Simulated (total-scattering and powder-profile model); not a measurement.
# A simulated diffractometer scan of Ge

Ge, cubic, space group Fd3̄m (No. 227), with a = 15.251 Å (computed by DFT). The scan is simulated, not measured: kinematic lines for Mo Kα₁ and Kα₂ radiation, an instrument's peak width, a microstrain of 0.05 %, a background and counting noise; each point is the mean of three steps.

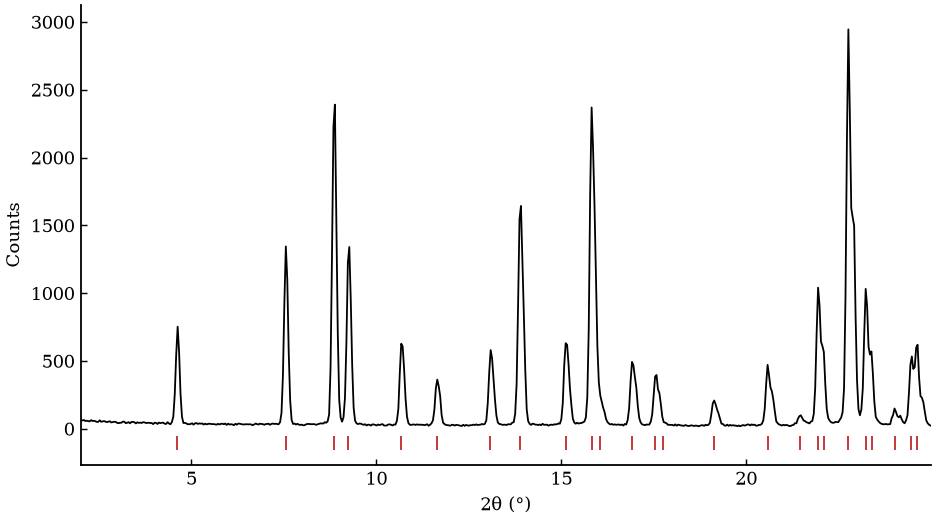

The ticks mark the lines that reach 0.4 % of the strongest. Of the 21 that reach 3 % of the strongest, 20 form maxima of their own and one merges with a neighbour. The highest peak, at 22.76°, is (660) with d = 1.797 Å. Kα₂ sets a second peak of half the height beside each line, 0.15° higher for (842) at 24.6°, where a line is 0.12° wide.
